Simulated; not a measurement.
## Geometry relaxation, with input and output: Si9Cl2O16 (part 2 of 2)

Si9Cl2O16 (slab, 27 atoms in the cell); DFT PBEsol, scalar-relativistic, plane waves, PAW, PAW set soft_1, no spin polarisation; cutoff 420 eV, 2×2×1 k-mesh, Fermi–Dirac smearing of 0.05 eV. The structure derives from an entry of the Crystallography Open Database. The input holds or restrains some coordinates. It belongs to a series of runs on one base structure; here: end point B relaxed.

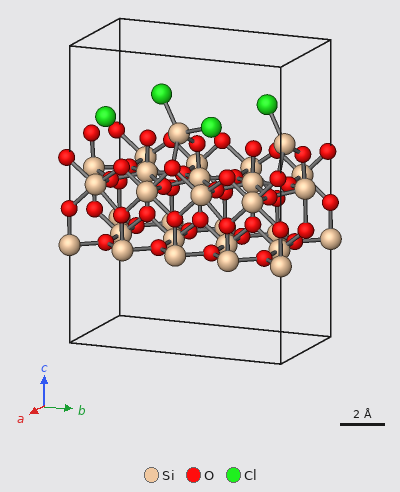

**Figure 1.** The geometry at step 7 of the log (ball-and-stick view of the 1 × 2 repeat of the cell, with the vacuum cut short, seen slightly off an axis).

### Log, continued
```
relax step  15: F+E_penalty+E_count = -16703.80172642 eV  Δ(F+E_penalty+E_count) = -3.431e-3 eV  max|allowed force component| = 4.903e-2 eV/Å  Δτ_max = 0.0278 Å  (12 SCF iters, accepted)
preconditioner: auto → LDOS  [metal: Δε(μ)=0.129 eV  Ē_g=15.282 eV  σ=0.050 eV  W_gap=0.48  n_scr=80 (ndim 8)  ℏωp=20.3 eV  f_vac=0.412  D(μ)=9.11/eV (n_scr^D=56)  β→1.0]
relax step  16: F+E_penalty+E_count = -16703.80216482 eV  Δ(F+E_penalty+E_count) = -4.384e-4 eV  max|allowed force component| = 2.768e-2 eV/Å  Δτ_max = 0.0123 Å  (9 SCF iters, accepted)
Free energy (F): -16703.802165 eV
Harris-Foulkes:  -16703.802165 eV  (|F-HF|=1.45e-8)
Internal energy: -16703.728997 eV  (E = F + TS)
E sigma→0 (E₀):  -16703.765581 eV
Entropy (-TS):   -0.073167 eV (-2.710 meV/atom)
Fermi energy:    2.332273 eV
--- Per-component energies (eV) ---
  E_band       = -973.310982
  E_kinetic    = 3463.615120
  E_local      = -49579.100279  (includes V_loc(G=0)·N_el)
  E_nonlocal   = 1095.203682
  E_hartree    = 23456.712865
  E_xc         = -1864.308870
  E_vxc        = -2138.102013  (∫ρ·V_xc dr)
  E_paw        = -8285.368819  (= ΣΔE_a)
  E_vpaw       = -728.357054  (= ΣTr[D̂ρ^β])
  E_aug_tail   = 0.013008  (compensation charges beyond the density's cutoff)
  E_ewald      = 15008.498778
  E_core_change = 1.005517  (= ΣΔE_core)
  E_smearing   = -0.073167  (= −TS)
  E_closure    = 0.000000  (closes the sum)
  Σ components = -16703.802165   (vs F -16703.802165, Δ=0.00e0)
[...]
--- Forces (eV/Å), atoms counted from 1 ---
  atom   1  Si     0.16272664    -0.01031152     5.85418436
  atom   2  Si    -0.08394545    -1.59551208    -0.08088969
  atom   3  O      0.00201405     0.01223790    -0.01163902
  atom   4  O     -1.75160100    -0.22314794    -2.93504897
  atom   5  O     -0.00215930     0.00285323    -0.00945550
  atom   6  O      1.67559384    -0.14942087    -2.64826822
  atom   7  Si    -0.00100981    -0.02220436     0.00560463
  atom   8  Si     0.00285728    -0.00361182     0.02638647
  atom   9  O     -0.01284534     0.00499632    -0.00116566
  atom  10  O     -0.00417173    -0.00593788    -0.00288900
  atom  11  O     -0.00891673     0.02173898     0.00015742
  atom  12  O      0.00449392    -0.00411035    -0.01280963
  atom  13  Si     0.16777893     0.00907328     5.58883045
  atom  14  Si    -0.08985672     1.59837894    -0.11058588
  atom  15  O     -0.00063611    -0.00205680    -0.00968605
  atom  16  O     -1.74180827     0.22055542    -2.96484738
  atom  17  O      0.00067102    -0.00705831    -0.01625757
  atom  18  O      1.66027444     0.14602219    -2.66727374
  atom  19  Si    -0.00908834     0.02207237    -0.01481412
  atom  20  Si     0.00478926    -0.00860939     0.01307191
  atom  21  O      0.01037706    -0.01000479     0.02468441
  atom  22  O     -0.00236542     0.01379018    -0.00806431
  atom  23  O     -0.00480260    -0.01631597     0.00587339
  atom  24  O      0.00705300     0.01091584    -0.01521828
  atom  25  Si     0.02768480    -0.00277333    -0.01159015
  atom  26  Cl    -0.00149031    -0.00193131     0.00331224
  atom  27  Cl    -0.01161679     0.00035509    -0.00178422
  max |Σ_I F_I| component: 1.82e-4 eV/Å
--- Relaxed structure (16 steps of the walk, 15 accepted, 0 SCFs on fresh bases) ---
  F+E_penalty+E_count = -16703.80216482 eV   max|allowed force component| = 2.768e-2 eV/Å
  atoms:
    - { symbol: Si, position: [0.0, 0.0, 0.06365442] }
    - { symbol: Si, position: [0.49999999, 0.25, 0.06365442] }
    - { symbol: O, position: [0.0050497297850755985, -0.0007946021418177128, 0.1784914989264527] }
    - { symbol: O, position: [0.19439999999999996, 0.25, 0.06365442] }
    - { symbol: O, position: [0.49709379954965954, -0.00024011654760317558, 0.13175373963048578] }
    - { symbol: O, position: [0.8055999799999999, 0.25, 0.06365442] }
    - { symbol: Si, position: [0.5055164956333125, 0.0015794287274960006, 0.2661194991707206] }
    - { symbol: Si, position: [-0.00028673117008997913, 0.2568628052810647, 0.2559629746934119] }
    - { symbol: O, position: [0.5479133225073736, 0.011677538606073663, 0.37392178048600216] }
    - { symbol: O, position: [0.693256813999097, 0.2544590856695642, 0.24718851486447743] }
    - { symbol: O, position: [-0.019614978108896113, -0.005809807046567672, 0.3311423524112809] }
    - { symbol: O, position: [0.30771116362649986, 0.24700657389767777, 0.25837020147291234] }
    - { symbol: Si, position: [0.0, 0.5, 0.06365442] }
    - { symbol: Si, position: [0.49999999, 0.75, 0.06365442] }
    - { symbol: O, position: [0.008106208344095407, 0.5002784859762579, 0.17312875585278886] }
    - { symbol: O, position: [0.19439999999999996, 0.75, 0.06365442] }
    - { symbol: O, position: [0.49731846425299703, 0.5001503791998352, 0.12512461807296615] }
    - { symbol: O, position: [0.8055999799999999, 0.75, 0.06365442] }
    - { symbol: Si, position: [0.5036150436007841, 0.5003016214315159, 0.28547164050590385] }
    - { symbol: Si, position: [-0.0009099356869383477, 0.7414263573233321, 0.25628350749322554] }
    - { symbol: O, position: [0.5250726647593714, 0.4903699645529746, 0.38643491850401324] }
    - { symbol: O, position: [0.6917263523801734, 0.7457467966794545, 0.24885922776491573] }
    - { symbol: O, position: [-0.003436777683434358, 0.49911152281961096, 0.3223229976202299] }
    - { symbol: O, position: [0.3084338136457292, 0.7539308721041976, 0.25998010467204463] }
    - { symbol: Si, position: [0.7978582757676158, 1.0134097872307564, 0.4199247761405493] }
    - { symbol: Cl, position: [0.9788178258042458, 0.26734400672158526, 0.4874338522183715] }
    - { symbol: Cl, position: [0.7656342780531008, 0.7584922036707714, 0.5144642581984697] }
```

### Trajectory as extended XYZ (Å, eV, eV/Å), 8 of the 16 frames kept, from step=1 to step=16
```
27
Lattice="5.8464 0.0000 0.0000 0.0000 5.3080 0.0000 0.0000 0.0000 15.7098" Properties=species:S:1:pos:R:3:forces:R:3 step=1 energy=-16690.79978
Si    0.0000    0.0000    1.0000    0.0146   0.0043   3.1361
Si    2.9232    1.3270    1.0000   -0.0028   0.0102  -1.0887
O     0.0000    0.0000    2.7866   -0.0445  -0.0245  -1.6019
O     1.1365    1.3270    1.0000   -1.2224  -0.0007  -1.3914
O     2.9232    0.0000    2.1365    0.0533  -0.0589  -0.4085
O     4.7098    1.3270    1.0000    1.2352   0.0055  -1.3837
Si    2.9232    0.0000    3.9232   -0.6501   0.3423   4.3710
Si    0.0000    1.3270    3.9232    0.7054  -0.6226  -1.0753
O     2.9232    0.0000    5.7098    2.4033  -1.3640  -0.4787
O     4.0597    1.3270    3.9232    1.1495   0.0778  -1.8822
O     0.0000    0.0000    5.0597    0.9123  -2.1247  -1.2355
O     1.7866    1.3270    3.9232   -1.3338  -0.1898  -0.9869
Si    0.0000    2.6540    1.0000    0.0181  -0.0014   3.0415
Si    2.9232    3.9810    1.0000   -0.0212  -0.0106  -1.1109
O     0.0000    2.6540    2.7866   -0.0105   0.0481  -1.3238
O     1.1365    3.9810    1.0000   -1.2275  -0.0002  -1.4039
O     2.9232    2.6540    2.1365    0.0579   0.0476  -0.4450
O     4.7098    3.9810    1.0000    1.2232  -0.0022  -1.3847
Si    2.9232    2.6540    3.9232   -0.8677  -0.2334   4.0303
Si    0.0000    3.9810    3.9232    1.1808   0.5883  -1.6299
O     2.9232    2.6540    5.7098   -0.3702   0.3175  -3.4279
O     4.0597    3.9810    3.9232    1.7052  -0.0890  -1.1548
O     0.0000    2.6540    5.0597    3.1628   1.4544  -2.5313
O     1.7866    3.9810    3.9232   -1.2004  -0.2198  -1.0654
Si    4.8720    4.4233    6.2998   -4.3060   2.9995   2.0281
Cl    4.8720    1.7693    6.1798   -1.9579  -2.5482   5.8371
Cl    3.8180    3.1356    7.7478   -0.6065   1.5947   4.5661
27
Lattice="5.8464 0.0000 0.0000 0.0000 5.3080 0.0000 0.0000 0.0000 15.7098" Properties=species:S:1:pos:R:3:forces:R:3 step=3 energy=-16696.55376
Si    0.0000    0.0000    1.0000    0.0271   0.0377   3.6204
Si    2.9232    1.3270    1.0000   -0.0050  -0.1275  -0.4783
O     0.0047   -0.0103    2.7386    0.1651   0.0607  -0.7165
O     1.1365    1.3270    1.0000   -1.4486  -0.0572  -2.0097
O     2.9217   -0.0012    2.1368   -0.0022  -0.0252  -0.8220
O     4.7098    1.3270    1.0000    1.4826  -0.0365  -1.9435
Si    2.9348   -0.0122    4.0083    0.1322  -0.0431   1.8407
Si    0.0139    1.2998    3.9071   -0.1657   0.4655   0.9180
O     3.0662   -0.0840    5.7281    1.7978  -0.8955   0.1445
O     4.0889    1.3221    3.8802    0.0436  -0.2721  -0.7397
O    -0.0219   -0.0823    5.0460   -0.0269  -1.1384   0.2780
O     1.7724    1.3042    3.9159   -0.0350  -0.6693  -0.3566
Si    0.0000    2.6540    1.0000    0.0291  -0.0709   3.6960
Si    2.9232    3.9810    1.0000   -0.0146   0.0873  -0.4691
O     0.0131    2.6333    2.7402    0.1113   0.0143  -1.1031
O     1.1365    3.9810    1.0000   -1.4896  -0.0272  -1.9635
O     2.9227    2.6516    2.1300   -0.0622  -0.0707  -0.6310
O     4.7098    3.9810    1.0000    1.5045  -0.0443  -1.9006
Si    2.9229    2.6428    3.9804    0.1720   0.0147   1.9691
Si    0.0221    3.9582    3.8750    0.1764  -0.5215   0.6185
O     2.9512    2.6903    5.6581    0.4454   0.2588  -0.4192
O     4.0970    3.9669    3.8746    0.2129   0.0225  -1.1642
O     0.0489    2.6391    5.0296    1.5013   1.1057  -2.0901
O     1.7776    3.9714    3.8939    0.0440   0.2646  -0.6411
Si    4.5936    4.6117    6.3598   -4.0919   2.5468  -0.2579
Cl    4.8890    1.7542    6.4084   -0.6347  -2.8726   3.2239
Cl    3.7685    3.2911    8.0281    0.1333   1.9936   1.3972
27
Lattice="5.8464 0.0000 0.0000 0.0000 5.3080 0.0000 0.0000 0.0000 15.7098" Properties=species:S:1:pos:R:3:forces:R:3 step=5 energy=-16699.97973
Si    0.0000    0.0000    1.0000    0.0584   0.0685   4.8593
Si    2.9232    1.3270    1.0000   -0.0337   0.0340  -0.5185
O     0.0120   -0.0115    2.7286    0.1765   0.0712  -0.1084
O     1.1365    1.3270    1.0000   -1.7414  -0.1958  -2.7264
O     2.9211   -0.0019    2.0963   -0.0209   0.0509  -0.6317
O     4.7098    1.3270    1.0000    1.7656  -0.1453  -2.5757
Si    2.9326   -0.0197    4.0463    0.1916  -0.2939  -0.5341
Si    0.0129    1.3009    3.9398   -0.1603   0.7936   1.4557
O     3.0691   -0.1070    5.6970   -2.1399   0.4464  -0.5748
O     4.0887    1.3081    3.8577   -0.2192  -0.3023  -0.2226
O    -0.0530   -0.1544    5.0901   -0.5004  -0.4957   0.2385
O     1.7793    1.2708    3.9196    0.3050  -0.2572  -0.0930
Si    0.0000    2.6540    1.0000    0.0593  -0.1038   4.6694
Si    2.9232    3.9810    1.0000   -0.0168  -0.1723  -0.4414
O     0.0248    2.6241    2.6982    0.0769  -0.0272  -0.7642
O     1.1365    3.9810    1.0000   -1.8097   0.0601  -2.6027
O     2.9176    2.6456    2.1077   -0.0808  -0.0827  -0.5017
O     4.7098    3.9810    1.0000    1.8276   0.0182  -2.4878
Si    2.9389    2.6369    4.0412    0.1704   0.1488   0.5756
Si    0.0317    3.9312    3.8787   -0.0320  -0.9096   1.1452
O     3.0121    2.7122    5.6815    0.5353   0.2283   0.6011
O     4.1019    3.9615    3.8182   -0.3825   0.1346  -0.7625
O     0.0889    2.6514    4.9794    0.0926   0.3048  -1.1149
O     1.7941    3.9797    3.8730    0.3664   0.1026  -0.3923
Si    4.3901    4.7594    6.3797    1.0708   0.7656   1.2352
Cl    4.8967    1.5667    6.6822   -0.4365  -2.6832   2.7704
Cl    3.8104    3.5395    8.1527    0.8764   2.4420  -0.4998
27
Lattice="5.8464 0.0000 0.0000 0.0000 5.3080 0.0000 0.0000 0.0000 15.7098" Properties=species:S:1:pos:R:3:forces:R:3 step=7 energy=-16702.17041
Si    0.0000    0.0000    1.0000    0.0999   0.0865   5.6713
Si    2.9232    1.3270    1.0000   -0.0648   0.2271  -0.6841
O     0.0217   -0.0114    2.7374    0.0643  -0.0021   0.1436
O     1.1365    1.3270    1.0000   -1.6863  -0.2814  -3.1009
O     2.9187    0.0003    2.0541   -0.0368   0.0405  -0.1486
O     4.7098    1.3270    1.0000    1.6626  -0.2293  -2.8917
Si    2.9259   -0.0349    4.0284    0.1804  -0.1487  -0.4408
Si    0.0011    1.3094    4.0000    0.0442  -0.3743   0.1547
O     3.0015   -0.1183    5.6774   -0.2855  -0.0303   0.3709
O     4.0768    1.2923    3.8509   -0.0395  -0.0458  -0.0636
O    -0.0992   -0.1913    5.1207   -0.5684   0.1978   0.3268
O     1.7879    1.2576    3.9273   -0.0373   0.1660  -0.0389
Si    0.0000    2.6540    1.0000    0.0873  -0.1149   4.9723
Si    2.9232    3.9810    1.0000   -0.0374  -0.4654  -0.5037
O     0.0269    2.6175    2.6742    0.0150   0.0656   0.0954
O     1.1365    3.9810    1.0000   -1.7593   0.1145  -2.9208
O     2.9101    2.6392    2.0765   -0.0249  -0.0029  -0.3990
O     4.7098    3.9810    1.0000    1.7519   0.0726  -2.7598
Si    2.9468    2.6369    4.0801   -0.0304  -0.0156   0.7778
Si    0.0208    3.8985    3.9094    0.0164   0.0027   0.0071
O     3.0663    2.7395    5.7252    0.1577   0.0830  -0.0446
O     4.0821    3.9579    3.7640   -0.0945  -0.0474  -0.3367
O     0.0678    2.6392    4.9681   -0.3031  -0.2983   0.4367
O     1.8019    3.9722    3.8502   -0.2385  -0.1470  -0.2389
Si    4.3787    4.8629    6.4363    0.1334   0.7796  -0.6643
Cl    4.8876    1.4006    7.0216    0.3576  -0.3398   1.9849
Cl    3.9361    3.8022    8.1101    0.6358   0.7084   0.2961
27
Lattice="5.8464 0.0000 0.0000 0.0000 5.3080 0.0000 0.0000 0.0000 15.7098" Properties=species:S:1:pos:R:3:forces:R:3 step=10 energy=-16703.44475
Si    0.0000    0.0000    1.0000    0.1026   0.0329   5.8347
Si    2.9232    1.3270    1.0000   -0.0802  -0.1813  -0.4240
O     0.0150   -0.0121    2.7677    0.0021  -0.0331   0.1309
O     1.1365    1.3270    1.0000   -1.7807  -0.2787  -3.0015
O     2.9080   -0.0018    2.0544   -0.0150   0.0220  -0.0049
O     4.7098    1.3270    1.0000    1.6741  -0.2170  -2.7902
Si    2.9284   -0.0260    4.0766    0.0585   0.0091   0.0141
Si   -0.0161    1.3218    4.0122    0.0354  -0.0216  -0.2017
O     3.0884   -0.0151    5.7631   -0.0228  -0.0216   0.0434
O     4.0580    1.3038    3.8444   -0.0845   0.0325  -0.0831
O    -0.1419   -0.1171    5.1750   -0.1100   0.2028   0.0423
O     1.7758    1.2664    3.9595   -0.0455   0.1106   0.0391
Si    0.0000    2.6540    1.0000    0.1010  -0.0572   5.2975
Si    2.9232    3.9810    1.0000   -0.0716   0.0063  -0.3495
O     0.0252    2.6336    2.6910    0.0251   0.0112   0.1299
O     1.1365    3.9810    1.0000   -1.8043   0.1761  -2.9366
O     2.9031    2.6469    2.0441   -0.0370   0.0314  -0.2867
O     4.7098    3.9810    1.0000    1.7062   0.1204  -2.7429
Si    2.9212    2.6368    4.2047    0.0598  -0.0116   0.5273
Si   -0.0110    3.9051    3.9625   -0.0021  -0.0622  -0.0437
O     3.0276    2.6841    5.8195    0.0101  -0.1515   0.1523
O     4.0528    3.9575    3.8061   -0.0973  -0.0636  -0.0418
O     0.0018    2.6288    5.0098   -0.1399  -0.0518   0.2938
O     1.7801    3.9876    3.9326   -0.0729  -0.0446  -0.0255
Si    4.5176    5.1756    6.5042    0.1096   0.3165   0.0511
Cl    5.2447    1.4363    7.4810    0.3812   0.0009   0.4495
Cl    4.2593    3.9752    8.1147    0.0981   0.1228  -0.0726
27
Lattice="5.8464 0.0000 0.0000 0.0000 5.3080 0.0000 0.0000 0.0000 15.7098" Properties=species:S:1:pos:R:3:forces:R:3 step=12 energy=-16703.78887
Si    0.0000    0.0000    1.0000    0.1344  -0.0041   5.8213
Si    2.9232    1.3270    1.0000   -0.0805  -1.6670  -0.1144
O     0.0194   -0.0061    2.8009    0.0214   0.0233   0.0562
O     1.1365    1.3270    1.0000   -1.7560  -0.2373  -2.9297
O     2.9041   -0.0019    2.0721    0.0247   0.0167  -0.0235
O     4.7098    1.3270    1.0000    1.6492  -0.1640  -2.6769
Si    2.9446   -0.0002    4.1741    0.0299  -0.0036  -0.0664
Si   -0.0080    1.3575    4.0251   -0.0239   0.0562  -0.0149
O     3.1792    0.0517    5.8641   -0.0389  -0.0063   0.0493
O     4.0456    1.3464    3.8937    0.0421  -0.0381  -0.1106
O    -0.1262   -0.0372    5.2036    0.0420  -0.0551  -0.0234
O     1.7927    1.3053    4.0511   -0.0745   0.0002  -0.0028
Si    0.0000    2.6540    1.0000    0.1428  -0.0040   5.5609
Si    2.9232    3.9810    1.0000   -0.0848   1.6373  -0.1369
O     0.0380    2.6514    2.7168    0.0185   0.0095   0.0289
O     1.1365    3.9810    1.0000   -1.7535   0.2151  -2.9474
O     2.9055    2.6541    1.9638    0.0236  -0.0008   0.0435
O     4.7098    3.9810    1.0000    1.6424   0.1430  -2.6882
Si    2.9375    2.6480    4.4743   -0.0327   0.0914  -0.0813
Si   -0.0095    3.9323    4.0180   -0.0386  -0.0816   0.0617
O     3.0563    2.6223    6.0570   -0.0156  -0.0646   0.1921
O     4.0383    3.9529    3.9118    0.0111   0.0430  -0.1149
O    -0.0228    2.6475    5.0592    0.0185   0.0161   0.0232
O     1.7950    3.9970    4.0675   -0.0218  -0.0020  -0.0151
Si    4.6363    5.3486    6.5869   -0.0114   0.1359   0.0034
Cl    5.6110    1.4472    7.6380    0.1138  -0.0889   0.0762
Cl    4.4365    4.0266    8.0954    0.0171   0.0302   0.0280
27
Lattice="5.8464 0.0000 0.0000 0.0000 5.3080 0.0000 0.0000 0.0000 15.7098" Properties=species:S:1:pos:R:3:forces:R:3 step=14 energy=-16703.79206 accepted=F
Si    0.0000    0.0000    1.0000    0.1563  -0.0146   5.8240
Si    2.9232    1.3270    1.0000   -0.0802  -1.3550  -0.1095
O     0.0289   -0.0064    2.8025   -0.0119   0.0957   0.1104
O     1.1365    1.3270    1.0000   -1.7497  -0.2138  -2.9313
O     2.9069   -0.0012    2.0525    0.0044   0.0195   0.0497
O     4.7098    1.3270    1.0000    1.6721  -0.1490  -2.6566
Si    2.9563    0.0136    4.2264   -0.1112  -0.2170  -0.2500
Si   -0.0028    1.3693    4.0245   -0.0161   0.0061  -0.0892
O     3.2027    0.0666    5.9051    0.0601  -0.0007  -0.0848
O     4.0492    1.3492    3.8901    0.0133  -0.0596   0.0318
O    -0.1147   -0.0267    5.1991    0.0312   0.0303   0.0285
O     1.7965    1.3129    4.0633    0.0389  -0.1076   0.0299
Si    0.0000    2.6540    1.0000    0.1590   0.0056   5.5248
Si    2.9232    3.9810    1.0000   -0.0870   1.3389  -0.1195
O     0.0439    2.6541    2.7218    0.0028   0.0223   0.0542
O     1.1365    3.9810    1.0000   -1.7389   0.1968  -2.9600
O     2.9077    2.6542    1.9691    0.0009   0.0115   0.0087
O     4.7098    3.9810    1.0000    1.6552   0.1324  -2.6752
Si    2.9409    2.6543    4.4821    0.0232   0.1497   0.1881
Si   -0.0055    3.9404    4.0271   -0.0169  -0.1047  -0.1120
O     3.0629    2.6027    6.0731   -0.0111   0.0189  -0.1811
O     4.0404    3.9618    3.9173    0.0052   0.1182   0.0354
O    -0.0240    2.6561    5.0686    0.0128  -0.0792  -0.0382
O     1.8026    4.0014    4.0830    0.0353   0.1629   0.0748
Si    4.6826    5.3749    6.5947   -0.0912  -0.0157   0.3016
Cl    5.7333    1.4095    7.6669    0.0231   0.0091  -0.0354
Cl    4.4895    4.0165    8.0764    0.0203  -0.0011  -0.0196
27
Lattice="5.8464 0.0000 0.0000 0.0000 5.3080 0.0000 0.0000 0.0000 15.7098" Properties=species:S:1:pos:R:3:forces:R:3 step=16 energy=-16703.80217
Si    0.0000    0.0000    1.0000    0.1627  -0.0103   5.8542
Si    2.9232    1.3270    1.0000   -0.0839  -1.5955  -0.0809
O     0.0295   -0.0042    2.8041    0.0020   0.0122  -0.0116
O     1.1365    1.3270    1.0000   -1.7516  -0.2231  -2.9350
O     2.9062   -0.0013    2.0698   -0.0022   0.0029  -0.0095
O     4.7098    1.3270    1.0000    1.6756  -0.1494  -2.6483
Si    2.9554    0.0084    4.1807   -0.0010  -0.0222   0.0056
Si   -0.0017    1.3634    4.0211    0.0029  -0.0036   0.0264
O     3.2033    0.0620    5.8742   -0.0128   0.0050  -0.0012
O     4.0530    1.3507    3.8833   -0.0042  -0.0059  -0.0029
O    -0.1147   -0.0308    5.2022   -0.0089   0.0217   0.0002
O     1.7990    1.3111    4.0590    0.0045  -0.0041  -0.0128
Si    0.0000    2.6540    1.0000    0.1678   0.0091   5.5888
Si    2.9232    3.9810    1.0000   -0.0899   1.5984  -0.1106
O     0.0474    2.6555    2.7198   -0.0006  -0.0021  -0.0097
O     1.1365    3.9810    1.0000   -1.7418   0.2206  -2.9648
O     2.9075    2.6548    1.9657    0.0007  -0.0071  -0.0163
O     4.7098    3.9810    1.0000    1.6603   0.1460  -2.6673
Si    2.9443    2.6556    4.4847   -0.0091   0.0221  -0.0148
Si   -0.0053    3.9355    4.0262    0.0048  -0.0086   0.0131
O     3.0698    2.6029    6.0708    0.0104  -0.0100   0.0247
O     4.0441    3.9584    3.9095   -0.0024   0.0138  -0.0081
O    -0.0201    2.6493    5.0636   -0.0048  -0.0163   0.0059
O     1.8032    4.0019    4.0842    0.0071   0.0109  -0.0152
Si    4.6646    5.3792    6.5969    0.0277  -0.0028  -0.0116
Cl    5.7225    1.4191    7.6575   -0.0015  -0.0019   0.0033
Cl    4.4762    4.0261    8.0821   -0.0116   0.0004  -0.0018
```

### Key numbers

- outcome: converged under the restraints of the input
- electrons treated: 146
- free energy: −16703.8022 eV
- Fermi energy: 2.332 eV
- final volume: 487.51 Å³
- largest force (length of the vector) at the end, held atoms and coordinates included: 5.856 eV/Å
- hardware: 2 threads of Intel Xeon @ 2.50GHz (Skylake/Cascade Lake), 12 GiB of memory available, shared host
- wall time: 2.7 min (CPU time 4.9 min)
- peak memory: 0.92 GiB

### Notes

Warnings of the run: the PAW datasets were made with another functional. The k-point mesh may be coarse for a cell of this size, so the results may not be converged.
